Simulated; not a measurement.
# Neighbours in SiS₂, shell by shell

SiS₂ in the orthorhombic space group Ibam, a = 5.389 Å, b = 9.545 Å and c = 5.524 Å. The picture shows the structure after relaxing cell and atoms with PBE with D4 dispersion.

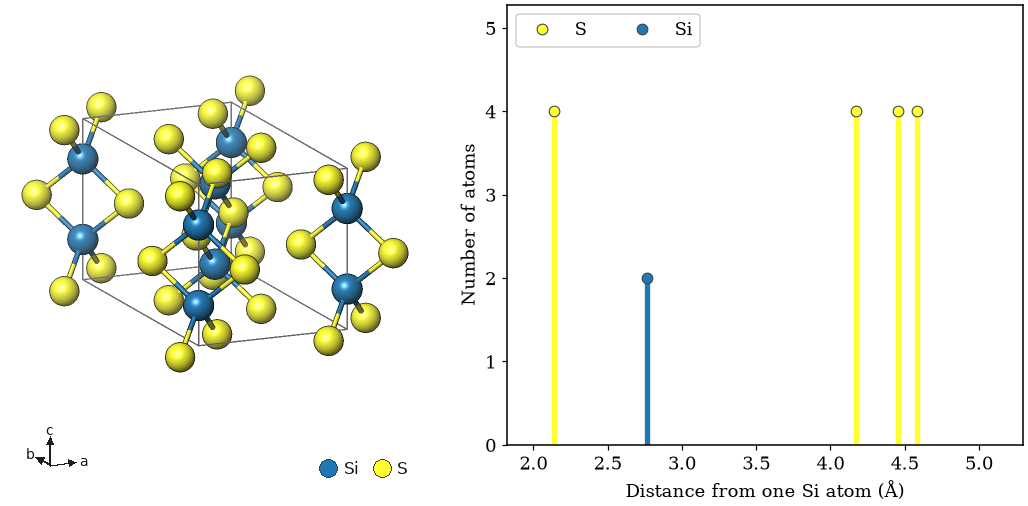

Counting outward from one Si, the atoms come in shells: 4 S at 2.14 Å, 2 Si at 2.76 Å, 4 S at 4.17 Å and 4 S at 4.45 Å. A pair distribution function has its peaks at these distances, each broadened by the atoms' motion. The nearest other Si atoms lie 2.76 Å away, 1.29 times as far as the first shell.

| distance (Å) | element | atoms |
| --- | --- | --- |
| 2.142 | S | 4 |
| 2.762 | Si | 2 |
| 4.172 | S | 4 |
| 4.455 | S | 4 |
| 4.581 | S | 4 |

Run time: 10 s on 8 threads of Arm Neoverse V1, shared host (cell relaxation, PBE+D4, SiS2, 6 atoms, k-mesh 6×6×6, cutoff 420 eV).
